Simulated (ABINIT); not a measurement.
**Hubbard response calculation, with input and output: CoSi2 (part 1 of 3)**

CoSi2 (Fm-3m, 3 atoms in the cell), computed with Kohn-Sham DFT of a periodic cell, PBE, DFT+U, JTH PAW PBE v2.0, spin-polarised (ABINIT 10.8.3).

The structure derives from an entry of the Crystallography Open Database.

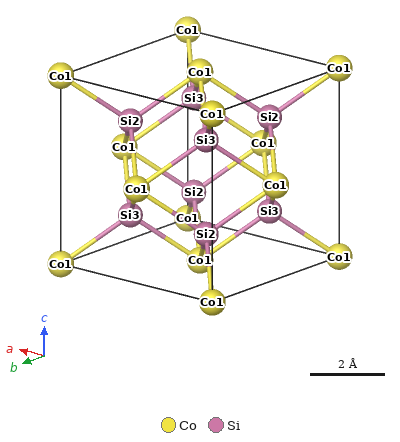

The structure (ball-and-stick view of the cell 4 times as large as that of the calculation, set on its symmetry axes, seen at an oblique angle; atoms are numbered from 1 in the order of the input). An atom can appear more than once, as a periodic image.

## Input
```
# Datasets
ndtset 2

# Pseudopotentials
pp_dirpath "./"
pseudos "Co.GGA_PBE-JTH.xml, Si.GGA_PBE-JTH.xml"

# Structure
acell 3*1.0
rprim
     0.0000000000     5.0606865617     5.0606865617
     5.0606865617     0.0000000000     5.0606865617
     5.0606865617     5.0606865617     0.0000000000
ntypat 2
znucl 27 14
natom 3
typat 1 2 2
xred
            0.0            0.0            0.0
            3/4            3/4            3/4
            1/4            1/4            1/4

# Plane-wave basis
ecut 22.0
pawecutdg 44.0
pawxcdev 0

# k points
kptopt 2
ngkpt 4 4 4
nshiftk 1
shiftk 0.0 0.0 0.0

# Exchange and correlation
ixc 11

# Bands and occupations
nband 17
occopt 3
tsmear 0.05 eV

# Spin
nsppol 2
spinat
     0.0000000000     0.0000000000     2.0000000000
     0.0000000000     0.0000000000     0.0000000000
     0.0000000000     0.0000000000     0.0000000000
nsym 1

# DFT+U
usepawu 1
lpawu 2 -1
upawu 0.0 0.0 eV
jpawu 0.0 0.0 eV
dmatpuopt 3

# SCF cycle
nstep 120
tolvrs 1.0e-9

# Output
prteig 0
prtebands 0
prtden 0
prtwf 0

# Linear response
irdwfk 1
macro_uj 1
pawujat 1
pawujv1 -0.1 eV
pawujv2 0.1 eV
```

## File gs.abi
```
# Pseudopotentials
pp_dirpath "./"
pseudos "Co.GGA_PBE-JTH.xml, Si.GGA_PBE-JTH.xml"

# Structure
acell 3*1.0
rprim
     0.0000000000     5.0606865617     5.0606865617
     5.0606865617     0.0000000000     5.0606865617
     5.0606865617     5.0606865617     0.0000000000
ntypat 2
znucl 27 14
natom 3
typat 1 2 2
xred
            0.0            0.0            0.0
            3/4            3/4            3/4
            1/4            1/4            1/4

# Plane-wave basis
ecut 22.0
pawecutdg 44.0
pawxcdev 0

# k points
kptopt 2
ngkpt 4 4 4
nshiftk 1
shiftk 0.0 0.0 0.0

# Exchange and correlation
ixc 11

# Bands and occupations
nband 17
occopt 3
tsmear 0.05 eV

# Spin
nsppol 2
spinat
     0.0000000000     0.0000000000     2.0000000000
     0.0000000000     0.0000000000     0.0000000000
     0.0000000000     0.0000000000     0.0000000000
nsym 1

# DFT+U
usepawu 1
lpawu 2 -1
upawu 0.0 0.0 eV
jpawu 0.0 0.0 eV
dmatpuopt 3

# SCF cycle
nstep 120
tolvrs 1.0e-9

# Output
prteig 0
prtebands 0
prtden 0
```

Machine: 1 thread of Intel Xeon (Sapphire Rapids), 32 GiB of memory available, shared host.

Run as:
```bash
abinit gs.abi > log 2>&1
ln -s gso_WFK runi_DS1_WFK
ln -s gso_WFK runi_DS2_WFK
abinit run.abi > log 2>&1
lruj runo_DS1_LRUJ.nc runo_DS2_LRUJ.nc > lruj.log 2>&1
```

## What the program printed
```
.Version 10.8.3 of ABINIT
 DATASET    1 : space group P1 (#  1); Bravais aP (primitive triclinic)
================================================================================
 Values of the parameters that define the memory need for DATASET  1.
     intxc =       0    ionmov =       0      iscf =      17    lmnmax =      18
     lnmax =       6     mgfft =      32  mpssoang =       3    mqgrid =    3001
     natom =       3  nloc_mem =       2    nspden =       2   nspinor =       1
    nsppol =       2      nsym =       1    n1xccc =       1    ntypat =       2
    occopt =       3   xclevel =       2
       mpw =        1287          nfft =       32768          nkpt =          36
 PAW method is used; the additional fine FFT grid is defined by:
   mgfftf=        45    nfftf =     91125
================================================================================
================================================================================

 DATASET    2 : space group P1 (#  1); Bravais aP (primitive triclinic)
================================================================================
 Values of the parameters that define the memory need for DATASET  2.
     intxc =       0    ionmov =       0      iscf =      17    lmnmax =      18
     lnmax =       6     mgfft =      32  mpssoang =       3    mqgrid =    3001
     natom =       3  nloc_mem =       2    nspden =       2   nspinor =       1
    nsppol =       2      nsym =       1    n1xccc =       1    ntypat =       2
    occopt =       3   xclevel =       2
       mpw =        1287          nfft =       32768          nkpt =          36
 PAW method is used; the additional fine FFT grid is defined by:
   mgfftf=        45    nfftf =     91125
================================================================================
================================================================================

--------------------------------------------------------------------------------
------------- Echo of variables that govern the present computation ------------
--------------------------------------------------------------------------------
 -outvars: echo values of preprocessed input variables --------
            acell      1.0000000000E+00  1.0000000000E+00  1.0000000000E+00 Bohr
              amu      5.89332000E+01  2.80855000E+01
         atvshift1      -0.00367   -0.00367   -0.00367   -0.00367   -0.00367
                        -0.00367   -0.00367   -0.00367   -0.00367   -0.00367
                         0.00000    0.00000    0.00000    0.00000    0.00000
                         0.00000    0.00000    0.00000    0.00000    0.00000
                         0.00000    0.00000    0.00000    0.00000    0.00000
                         0.00000    0.00000    0.00000    0.00000    0.00000
         atvshift2       0.00367    0.00367    0.00367    0.00367    0.00367
                         0.00367    0.00367    0.00367    0.00367    0.00367
                         0.00000    0.00000    0.00000    0.00000    0.00000
                         0.00000    0.00000    0.00000    0.00000    0.00000
                         0.00000    0.00000    0.00000    0.00000    0.00000
                         0.00000    0.00000    0.00000    0.00000    0.00000
           diemix      4.50000000E-01
        dmatpuopt           3
             ecut      2.20000000E+01 Hartree
           irdwfk           1
              ixc          11
           jdtset        1    2
           kptopt           2
         kptrlatt        4    0    0      0    4    0      0    0    4
          kptrlen      2.86275663E+01
            lpawu           2      -1
         macro_uj        1
            natom           3
            nband          17
        natvshift        5
           ndtset           2
            ngfft          32      32      32
          ngfftdg          45      45      45
             nkpt          36
           nspden           2
           nsppol           2
            nstep         120
             nsym           1
           ntypat           2
           occopt           3
        pawecutdg      4.40000000E+01 Hartree
           pawujv1    -3.6749322176E-03 Hartree
           pawujv2     3.6749322176E-03 Hartree
         pawxcdev           0
           prtden           0
        prtebands           0
           prteig           0
            prtwf           0
            rprim      0.0000000000E+00  5.0606865617E+00  5.0606865617E+00
                       5.0606865617E+00  0.0000000000E+00  5.0606865617E+00
                       5.0606865617E+00  5.0606865617E+00  0.0000000000E+00
          spgroup           1
           spinat      0.0000000000E+00  0.0000000000E+00  2.0000000000E+00
                       0.0000000000E+00  0.0000000000E+00  0.0000000000E+00
                       0.0000000000E+00  0.0000000000E+00  0.0000000000E+00
           tolvrs      1.00000000E-09
           tsmear      1.83746611E-03 Hartree
            typat      1  2  2
          usepawu           1
           useylm           1
           xangst      0.0000000000E+00  0.0000000000E+00  0.0000000000E+00
                       4.0169999972E+00  4.0169999972E+00  4.0169999972E+00
                       1.3389999991E+00  1.3389999991E+00  1.3389999991E+00
            xcart      0.0000000000E+00  0.0000000000E+00  0.0000000000E+00
                       7.5910298426E+00  7.5910298426E+00  7.5910298426E+00
                       2.5303432808E+00  2.5303432808E+00  2.5303432808E+00
             xred      0.0000000000E+00  0.0000000000E+00  0.0000000000E+00
                       7.5000000000E-01  7.5000000000E-01  7.5000000000E-01
                       2.5000000000E-01  2.5000000000E-01  2.5000000000E-01
            znucl       27.00000   14.00000

================================================================================

 chkinp: Checking input parameters for consistency, jdtset=   1.

 chkinp: Checking input parameters for consistency, jdtset=   2.

================================================================================
== DATASET  1 ==================================================================

--- !DatasetInfo
iteration_state: {dtset: 1, }
dimensions: {natom: 3, nkpt: 36, mband: 17, nsppol: 2, nspinor: 1, nspden: 2, mpw: 1287, }
cutoff_energies: {ecut:  22.0, pawecutdg:  44.0, }
electrons: {nelect:   2.50000000E+01, charge:   0.00000000E+00, occopt:   3.00000000E+00, tsmear:   1.83746611E-03, }
meta: {optdriver: 0, ionmov: 0, optcell: 0, iscf: 17, paral_kgb: 0, }
...

 Exchange-correlation functional for the present dataset will be:
  GGA: Perdew-Burke-Ernzerhof functional - ixc=11
  J.P.Perdew, K.Burke, M.Ernzerhof, PRL 77, 3865 (1996)

 Real(R)+Recip(G) space primitive vectors, cartesian coordinates (Bohr,Bohr^-1):
 R(1)=  0.0000000  5.0606866  5.0606866  G(1)= -0.0988008  0.0988008  0.0988008
 R(2)=  5.0606866  0.0000000  5.0606866  G(2)=  0.0988008 -0.0988008  0.0988008
 R(3)=  5.0606866  5.0606866  0.0000000  G(3)=  0.0988008  0.0988008 -0.0988008
 Unit cell volume ucvol=  2.5921392E+02 bohr^3
 Angles (23,13,12)=  6.00000000E+01  6.00000000E+01  6.00000000E+01 degrees

 Coarse grid specifications (used for wave-functions):

 getcut: wavevector=  0.0000  0.0000  0.0000  ngfft=  32  32  32
         ecut(hartree)=     22.000   => boxcut(ratio)=   2.11763

 Fine grid specifications (used for densities):

 getcut: wavevector=  0.0000  0.0000  0.0000  ngfft=  45  45  45
         ecut(hartree)=     44.000   => boxcut(ratio)=   2.05891

--- Pseudopotential description ------------------------------------------------
- pspini: atom type   1  psp file is ./Co.GGA_PBE-JTH.xml
 Pseudopotential format is: paw10
 basis_size (lnmax)=  6 (lmn_size= 18), orbitals=   0   0   1   1   2   2
 Spheres core radius: rc_sph= 2.10903434
 Shapefunction is SIN type: shapef(r)=[sin(pi*r/rshp)/(pi*r/rshp)]**2
 Radius for shape functions =  1.60384542
 Compensation charge density is not taken into account in XC energy/potential

- pspini: atom type   2  psp file is ./Si.GGA_PBE-JTH.xml
 Pseudopotential format is: paw10
 basis_size (lnmax)=  4 (lmn_size=  8), orbitals=   0   0   1   1
 Spheres core radius: rc_sph= 1.90944987
 Shapefunction is BESSEL type: shapef(r,l)=aa(1,l)*jl(q(1,l)*r)+aa(2,l)*jl(q(2,l)*r)
 Radius for shape functions =  1.60149249
 Compensation charge density is not taken into account in XC energy/potential

   6.14627031E+02                                ecore*ucvol(ha*bohr**3)
--------------------------------------------------------------------------------

-inwffil : will read wavefunctions from disk file runi_DS1_WFK

 ******************************************
 DFT+U Method used: FLL
 ******************************************

================================================================================

--- !BeginCycle
iteration_state: {dtset: 1, }
solver: {iscf: 17, nstep: 120, nline: 4, wfoptalg: 10, }
tolerances: {tolvrs: 1.00E-09, }
...

     iter   Etot(hartree)      deltaE(h)  residm     nres2   difmagsph maxmagsph
 ETOT  1  -154.45808080579    -1.545E+02 4.161E-07 9.519E-02 2.428E-07 2.428E-07
 ETOT  2  -154.45826028210    -1.795E-04 6.410E-06 3.856E-01 2.881E-07 2.254E-07
 ETOT  3  -154.45800246537     2.578E-04 1.260E-04 3.867E-04 1.234E-06 1.225E-06
 ETOT  4  -154.45801694912    -1.448E-05 7.623E-06 3.976E-04 1.309E-06 2.562E-07
 ETOT  5  -154.45801632515     6.240E-07 2.435E-07 4.854E-05 4.752E-07 7.315E-07
 ETOT  6  -154.45801629571     2.944E-08 4.983E-08 2.624E-05 4.365E-07 2.950E-07
 ETOT  7  -154.45801627236     2.334E-08 8.758E-09 4.779E-06 5.878E-08 2.362E-07
 ETOT  8  -154.45801627095     1.411E-09 5.246E-09 1.041E-06 2.244E-08 2.137E-07
 ETOT  9  -154.45801627031     6.394E-10 7.279E-10 4.534E-08 3.869E-08 2.005E-07
 ETOT 10  -154.45801627054    -2.314E-10 3.569E-10 2.600E-08 1.919E-07 5.134E-08
 ETOT 11  -154.45801627059    -4.255E-11 3.999E-10 1.660E-08 5.272E-08 6.136E-08
 ETOT 12  -154.45801627062    -3.433E-11 1.669E-10 1.165E-10 5.173E-08 1.480E-08

 At SCF step   12       nres2   =  1.16E-10 < tolvrs=  1.00E-09 =>converged.

 Cartesian components of stress tensor (hartree/bohr^3)
  sigma(1 1)=  1.89411226E-05  sigma(3 2)=  4.93415423E-11
  sigma(2 2)=  1.89411208E-05  sigma(3 1)=  6.39229040E-11
  sigma(3 3)=  1.89415768E-05  sigma(2 1)= -1.92246693E-10

--- !ResultsGS
iteration_state: {dtset: 1, }
comment   : Summary of ground state results
lattice_vectors:
- [  0.0000000,   5.0606866,   5.0606866, ]
- [  5.0606866,   0.0000000,   5.0606866, ]
- [  5.0606866,   5.0606866,   0.0000000, ]
lattice_lengths: [   7.15689,    7.15689,    7.15689, ]
lattice_angles: [ 60.000,  60.000,  60.000, ] # degrees, (23, 13, 12)
lattice_volume:   2.5921392E+02
convergence: {deltae: -3.433E-11, res2:  1.165E-10, residm:  1.669E-10, diffor: null, }
etotal    :  -1.54458016E+02
entropy   :   0.00000000E+00
fermie    :   3.85317899E-01
cartesian_stress_tensor: # hartree/bohr^3
- [  1.89411226E-05,  -1.92246693E-10,   6.39229040E-11, ]
- [ -1.92246693E-10,   1.89411208E-05,   4.93415423E-11, ]
- [  6.39229040E-11,   4.93415423E-11,   1.89415768E-05, ]
pressure_GPa:  -5.5727E-01
xred      :
- [  0.0000E+00,   0.0000E+00,   0.0000E+00, Co]
- [  7.5000E-01,   7.5000E-01,   7.5000E-01, Si]
- [  2.5000E-01,   2.5000E-01,   2.5000E-01, Si]
cartesian_forces: # hartree/bohr
- [  4.49859484E-08,   1.20135955E-08,  -2.78283968E-08, ]
- [ -2.09709353E-08,  -2.68603983E-09,   1.10227814E-08, ]
- [ -2.40150131E-08,  -9.32755570E-09,   1.68056154E-08, ]
force_length_stats: {min:   2.38431677E-08, max:   5.42446468E-08, mean:   3.62824708E-08, }
...

 Integrated electronic and magnetization densities in atomic spheres:
 ------------------------------------------------------------------------------------------------------------
 Radius=ratsph(iatom), smearing ratsm=  0.0000. Diff(up-dn)=approximate z local magnetic moment.
    Atom    Radius    up_density   dn_density  Total(up+dn)  Diff(up-dn)
    1 Co   2.10903     7.951940     7.951940     15.903880    -0.000000
    2 Si   1.90945     0.758819     0.758819      1.517637    -0.000000
    3 Si   1.90945     0.758819     0.758819      1.517637    -0.000000
 ------------------------------------------------------------------------------------------------------------
  Sum:                 9.469577     9.469577     18.939155    -0.000000
 Total magnetization (from the atomic spheres):               -0.000000
 Total magnetization (exact up - dn):                         -0.000000

 ---------- DFT+U DATA ---------------------------------------------------

 ====== For Atom     1, occupations for correlated orbitals. lpawu =   2

 Atom   1. Occ. for lpawu and for spin  1 =   3.51802
 Atom   1. Occ. for lpawu and for spin  2 =   3.51802
 => On atom   1,  local Mag. for lpawu is        0.000000

 == Occupation matrix for correlated orbitals:

 Occupation matrix for spin  1
     0.67538    0.00000    0.00000    0.00000    0.00000
     0.00000    0.67538    0.00000    0.00000   -0.00000
     0.00000    0.00000    0.74593   -0.00000    0.00000
     0.00000    0.00000   -0.00000    0.67538   -0.00000
     0.00000   -0.00000    0.00000   -0.00000    0.74593

 Occupation matrix for spin  2
     0.67538   -0.00000    0.00000    0.00000    0.00000
    -0.00000    0.67538    0.00000    0.00000   -0.00000
     0.00000    0.00000    0.74593    0.00000    0.00000
     0.00000    0.00000    0.00000    0.67538    0.00000
     0.00000   -0.00000    0.00000    0.00000    0.74593

 ---------- calculate U, (J) start ----------

 All pawujat  ok and equal to   1
 macro_uj=1 and nspden=2: standard determination of Hubbard U-parameter

*********************************************************************
************************  Linear Response U  ************************

 Info printed for perturbed atom:    1

  Perturbations           Occupations
 --------------- -----------------------------
    alpha [eV]     Unscreened      Screened
 --------------- -----------------------------
   0.0000000000   7.0236542311   7.0236542311
  -0.1000000000   7.0449998721   7.0360383213

                    Scalar response functions:
                    Chi0 [eV^-1]:     -0.47435
                    Chi [eV^-1]:      -0.12384

 The scalar U from the two-point regression scheme is   5.96672 eV.
*********************************************************************
*********************************************************************
Note: For more reliable linear regressions of the response
matrices, it is advised that you have more than two points.
See the LRUJ protocol for more information.

 URES      ii    nat       r_max    U(J)[eV]   U_ASA[eV]   U_inf[eV]
 URES       1      1     0.00000     1.49168     1.23684     1.11961
 URES       2      8    10.12140     5.23009     4.33657     3.92554
 URES       3     27    12.39610     5.74601     4.76435     4.31278
 URES       4     64    20.24270     5.87351     4.87007     4.40847
 URES       5    125    21.47070     5.91899     4.90778     4.44261
 URES       6    216    30.36410     5.93909     4.92445     4.45770

 ---------- calculate U, (J) end --------------
```
